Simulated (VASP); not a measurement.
# SnS: zone-centre modes as displacements

Herzenbergite (SnS) in the orthorhombic space group Pnma. Drawn are three of the zone-centre modes. The arrows give direction and relative size of each atom's displacement. Modes computed with PBEsol in VASP (2 × 6 × 6 k-points), at the computed lattice constants.

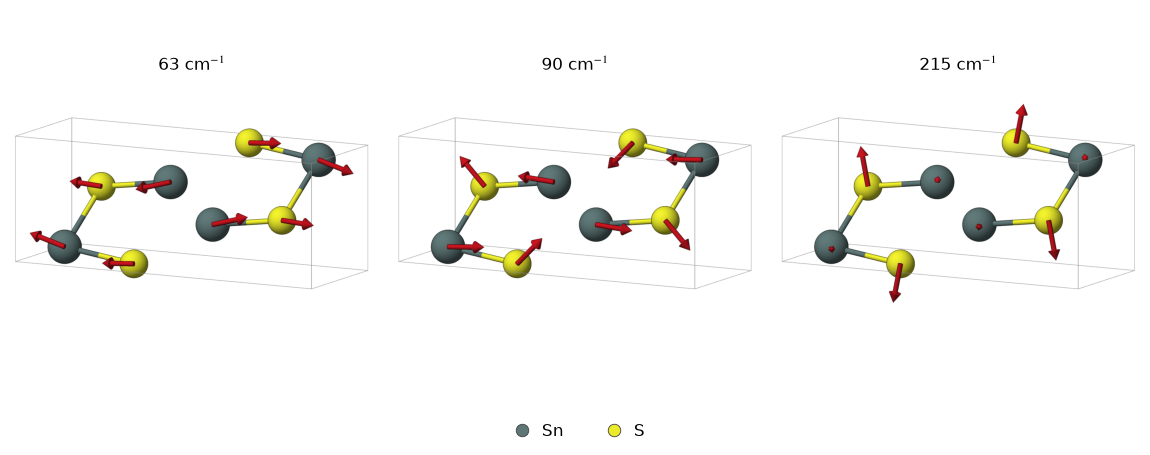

- The mode at 63 cm⁻¹: Sn has 83 % of the kinetic energy.
- The mode at 90 cm⁻¹: Sn has 80 % of the kinetic energy.
- The mode at 215 cm⁻¹: S has 92 % of the kinetic energy.

Its layers are held together partly by dispersion forces, which PBEsol leaves out, so spacings and soft modes between them are uncertain.

Run time: 4.4 min on 8 MPI ranks of Intel Xeon 6975P-C (Granite Rapids), shared host (VASP, finite displacements, PBEsol, SnS, 8 atoms, k-mesh 2×6×6, cutoff 450 eV).
